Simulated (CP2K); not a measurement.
# CH3F (fluoromethane) at HF/def2-TZVPP

Aim: the energy change on altering one bond length of CH3F (fluoromethane) at HF/def2-TZVPP, from 2 runs. 

Program for the calculation: CP2K 2026.2.

1 further run of the same task is left out (set aside as unsound or not needed).

**Measured values to compare with.**

From NIST CCCBDB, for the gas: dipole moment 1.85 D.

How close the calculation comes is told below.

### Step 1. The system as given

CH3F: 5 atoms, total charge 0, spin state singlet. SMILES: `CF`. The coordinates come from a PBE0-D4/def2-TZVP relaxation.

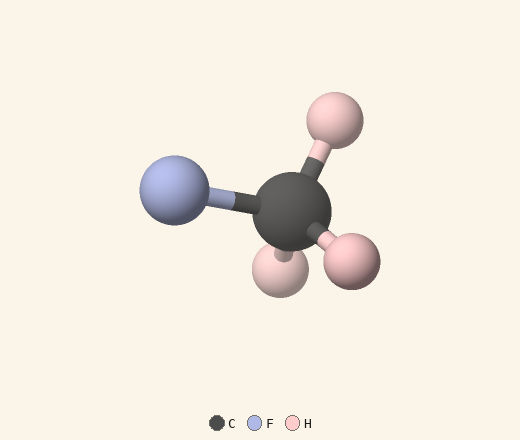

Viewed from a chosen angle; carbon dark grey, fluorine light blue, hydrogen pink.

### Step 2. The energy at HF/def2-TZVPP

Input file molecule.xyz:

```xyz
5

C     -0.050700     0.032900     0.007800
F      1.094100    -0.710500    -0.168600
H     -0.918700    -0.626900    -0.058000
H     -0.104800     0.796000    -0.772000
H     -0.019800     0.508500     0.990700
```

Input file run.inp:

```
&GLOBAL
 PROJECT_NAME run
 RUN_TYPE ENERGY
 PRINT_LEVEL MEDIUM
&END
&FORCE_EVAL
 METHOD Quickstep
 &DFT
  BASIS_SET_FILE_NAME ./def2_tzvpp.basis
  POTENTIAL_FILE_NAME POTENTIAL
  &QS
   METHOD GAPW
   EPS_DEFAULT 1.0E-10
  &END
  &MGRID
   CUTOFF 280
   REL_CUTOFF 50
   NGRIDS 4
  &END
  &POISSON
   PERIODIC NONE
   POISSON_SOLVER MULTIPOLE
  &END
  &SCF
   SCF_GUESS ATOMIC
   EPS_SCF 1.0E-07
   MAX_SCF 150
   ADDED_MOS 3
   &DIAGONALIZATION
    ALGORITHM STANDARD
   &END
   &MIXING
    METHOD DIRECT_P_MIXING
    ALPHA 0.4
   &END
  &END
  &XC
   &XC_FUNCTIONAL NONE
   &END
   &HF
    FRACTION 1
    &SCREENING
     EPS_SCHWARZ 1.0E-10
    &END
    &MEMORY
     MAX_MEMORY 1050
    &END
   &END
  &END
  &PRINT
   &MOMENTS
    PERIODIC F
    REFERENCE COM
    MAX_MOMENT 1
   &END
   &MO ON
    ENERGIES T
    OCCUPATION_NUMBERS T
    NDIGITS 6
    &EACH
     QS_SCF 0
    &END
    ADD_LAST NUMERIC
   &END
   &LOWDIN ON
   &END
   &HIRSHFELD OFF
   &END
  &END
 &END
 &SUBSYS
  &CELL
   ABC 9 8.5 8.8
   PERIODIC NONE
  &END
  &TOPOLOGY
   COORD_FILE_NAME molecule.xyz
   COORD_FILE_FORMAT XYZ
   &CENTER_COORDINATES
   &END
  &END
  &KIND C
   BASIS_SET def2-TZVPP
   POTENTIAL ALL
   LEBEDEV_GRID 194
   RADIAL_GRID 100
  &END
  &KIND F
   BASIS_SET def2-TZVPP
   POTENTIAL ALL
   LEBEDEV_GRID 194
   RADIAL_GRID 100
  &END
  &KIND H
   BASIS_SET def2-TZVPP
   POTENTIAL ALL
   LEBEDEV_GRID 194
   RADIAL_GRID 100
  &END
 &END
&END
```

Command:

```
$ OMP_NUM_THREADS=1 cp2k.psmp -i run.inp -o run.out
```

The program printed:

```text
CP2K| version string:                                       CP2K version 2026.2
[...]
 GLOBAL| Method name                                                        CP2K
[...]
 GLOBAL| Run type                                                         ENERGY
[...]
 DFT| Spin restricted Kohn-Sham (RKS) calculation                            RKS
 DFT| Multiplicity                                                             1
[...]
 DFT| Charge                                                                   0
[...]
 QS| Method:                                                                GAPW
[...]
 QS| Density cutoff [a.u.]:                                                140.0
[...]
 QS| Relative density cutoff [a.u.]:                                        25.0
[...]
                             - Atoms:                                          5
[...]
                             - Spherical basis functions:                    104
[...]
 Number of electrons:                                                         18
[...]
     1 P_Mix/Diag. 0.40E+00    8.9     0.29655013      -139.3360287112 -1.39E+02
[...]
    15 DIIS/Diag.  0.20E-06    0.7     0.00000004      -139.1022056579 -2.84E-13
  *** SCF run converged in    15 steps ***
[...]
  Overlap energy of the core charge distribution:               0.00000248322021
  Self energy of the core charge distribution:               -137.90755818045756
  Core Hamiltonian energy:                                    -10.54459348610699
  Hartree energy:                                              34.98438057748518
  Exchange-correlation energy:                                  0.00000000000000
  Hartree-Fock Exchange energy:                               -16.34133408284978
[...]
                     Mulliken Population Analysis
 #  Atom  Element  Kind  Atomic population                           Net charge
       1     C        1          5.887017                              0.112983
       2     F        2          9.309237                             -0.309237
       3     H        3          0.934169                              0.065831
       4     H        3          0.934761                              0.065239
       5     H        3          0.934815                              0.065185
 # Total charge                             18.000000                 -0.000000
[...]
  Dipole moment [Debye]
    X= -0.1679030E+01 Y=  0.1091114E+01 Z=  0.2594318E+00  Total=      2.0191525
 ENERGY| Total FORCE_EVAL ( QS ) energy [hartree]           -139.102205657904108
[...]
```

Run time: 22 s. Hardware: 1 thread of Intel Xeon at 2.70GHz, shared host; peak memory 0.53 GiB.

### Step 3. The distorted shape, same level

Input file mol.inp:

```
&GLOBAL
  PROJECT_NAME mol
  RUN_TYPE ENERGY
  PRINT_LEVEL MEDIUM
&END GLOBAL

&FORCE_EVAL
  METHOD Quickstep
  &DFT
    BASIS_SET_FILE_NAME ./def2_tzvpp.basis
    POTENTIAL_FILE_NAME POTENTIAL
    CHARGE 0
    MULTIPLICITY 1
    &QS
      METHOD GAPW
      EPS_DEFAULT 1.0E-10
    &END QS
    &MGRID
      CUTOFF 280
      REL_CUTOFF 50
      NGRIDS 4
    &END MGRID
    &POISSON
      PERIODIC NONE
      POISSON_SOLVER MULTIPOLE
    &END POISSON
    &SCF
      SCF_GUESS ATOMIC
      EPS_SCF 1.0E-07
      MAX_SCF 150
      ADDED_MOS 3
      &DIAGONALIZATION
        ALGORITHM STANDARD
      &END DIAGONALIZATION
      &MIXING
        METHOD DIRECT_P_MIXING
        ALPHA 0.4
      &END MIXING
    &END SCF
    &XC
      &XC_FUNCTIONAL NONE
      &END XC_FUNCTIONAL
      &HF
        FRACTION 1
        &SCREENING
          EPS_SCHWARZ 1.0E-10
          SCREEN_ON_INITIAL_P F
        &END SCREENING
        &INTERACTION_POTENTIAL
          POTENTIAL_TYPE COULOMB
        &END INTERACTION_POTENTIAL
        &MEMORY
          MAX_MEMORY 1050
        &END MEMORY
      &END HF
    &END XC
    &PRINT
      &MOMENTS
        PERIODIC F
        REFERENCE COM
        MAX_MOMENT 1
      &END MOMENTS
      &MO ON
        ENERGIES T
        OCCUPATION_NUMBERS T
        NDIGITS 6
        &EACH
          QS_SCF 0
        &END EACH
        ADD_LAST NUMERIC
      &END MO
      &LOWDIN ON
      &END LOWDIN
      &HIRSHFELD OFF
      &END HIRSHFELD
      &MO_MOLDEN ON
        NDIGITS 8
      &END MO_MOLDEN
    &END PRINT
  &END DFT
  &SUBSYS
    &CELL
      ABC [angstrom] 9 8.7 9
      PERIODIC NONE
    &END CELL
    &COORD
      C     -0.034471    -0.196017     0.241726
      F      1.110329    -0.939417     0.065326
      H     -0.902471    -0.855817     0.175926
      H     -0.104800     0.796000    -0.772000
      H     -0.003571     0.279583     1.224626
    &END COORD
    &TOPOLOGY
      &CENTER_COORDINATES
      &END CENTER_COORDINATES
    &END TOPOLOGY
    &KIND C
      BASIS_SET def2-TZVPP
      POTENTIAL ALL
      LEBEDEV_GRID 194
      RADIAL_GRID 100
    &END KIND
    &KIND F
      BASIS_SET def2-TZVPP
      POTENTIAL ALL
      LEBEDEV_GRID 194
      RADIAL_GRID 100
    &END KIND
    &KIND H
      BASIS_SET def2-TZVPP
      POTENTIAL ALL
      LEBEDEV_GRID 194
      RADIAL_GRID 100
    &END KIND
  &END SUBSYS
&END FORCE_EVAL
```

Command:

```
$ OMP_NUM_THREADS=1 cp2k.psmp -i mol.inp > mol.out 2>&1
```

The program printed:

```text
CP2K| version string:                                       CP2K version 2026.2
[...]
 GLOBAL| Method name                                                        CP2K
[...]
 GLOBAL| Run type                                                         ENERGY
[...]
 DFT| Spin restricted Kohn-Sham (RKS) calculation                            RKS
 DFT| Multiplicity                                                             1
[...]
 DFT| Charge                                                                   0
[...]
 QS| Method:                                                                GAPW
[...]
 QS| Density cutoff [a.u.]:                                                140.0
[...]
 QS| Relative density cutoff [a.u.]:                                        25.0
[...]
                             - Atoms:                                          5
[...]
                             - Spherical basis functions:                    104
[...]
 Number of electrons:                                                         18
[...]
     1 P_Mix/Diag. 0.40E+00    8.5     0.26722769      -139.1401591036 -1.39E+02
[...]
    15 DIIS/Diag.  0.17E-06    0.7     0.00000008      -139.0586292035 -4.55E-13
  *** SCF run converged in    15 steps ***
[...]
  Overlap energy of the core charge distribution:               0.00000165847355
  Self energy of the core charge distribution:               -137.90755818045756
  Core Hamiltonian energy:                                    -10.82164114382699
  Hartree energy:                                              35.22576581382279
  Exchange-correlation energy:                                  0.00000000000000
  Hartree-Fock Exchange energy:                               -16.23001133255079
[...]
                     Mulliken Population Analysis
 #  Atom  Element  Kind  Atomic population                           Net charge
       1     C        1          5.911000                              0.089000
       2     F        2          9.289727                             -0.289727
       3     H        3          0.917962                              0.082038
       4     H        3          0.962667                              0.037333
       5     H        3          0.918643                              0.081357
 # Total charge                             18.000000                 -0.000000
[...]
  Dipole moment [Debye]
    X= -0.1614929E+01 Y=  0.8008010E+00 Z=  0.5186947E+00  Total=      1.8757190
 ENERGY| Total FORCE_EVAL ( QS ) energy [hartree]           -139.058629203495315
[...]
```

Wall time 21 s (1 thread of Intel Xeon at 2.70GHz, shared host); peak memory 0.55 GiB.

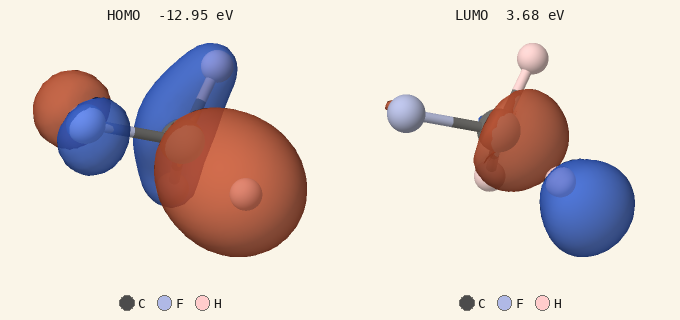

Frontier orbitals of this run, surfaces at ±0.2 Å^-3/2.

### Step 4. Results

At HF/def2-TZVPP:

| quantity | value |
| --- | --- |
| first shape: total energy | -139.10221 Eh |
| first shape: dipole moment | 2.02 D |
| first shape: HOMO energy | -14.38 eV |
| first shape: LUMO energy | 4.20 eV |
| first shape: HOMO–LUMO gap | 18.58 eV |
| distorted shape: total energy | -139.05863 Eh |
| distorted shape: dipole moment | 1.88 D |
| distorted shape: HOMO energy | -12.95 eV |
| distorted shape: LUMO energy | 3.68 eV |
| distorted shape: HOMO–LUMO gap | 16.63 eV |
| energy change with the C1–H4 bond stretched from 1.092 to 1.420 Å | 1.186 eV |

**Reading.** With the C1–H4 bond stretched from 1.092 to 1.420 Å the energy rises by 1.19 eV (114 kJ/mol). The first shape isn't relaxed at this level, so the change isn't measured from a minimum. The measured dipole moment is 1.85 D (NIST CCCBDB); the computed value is 0.17 D (9 %) too high.
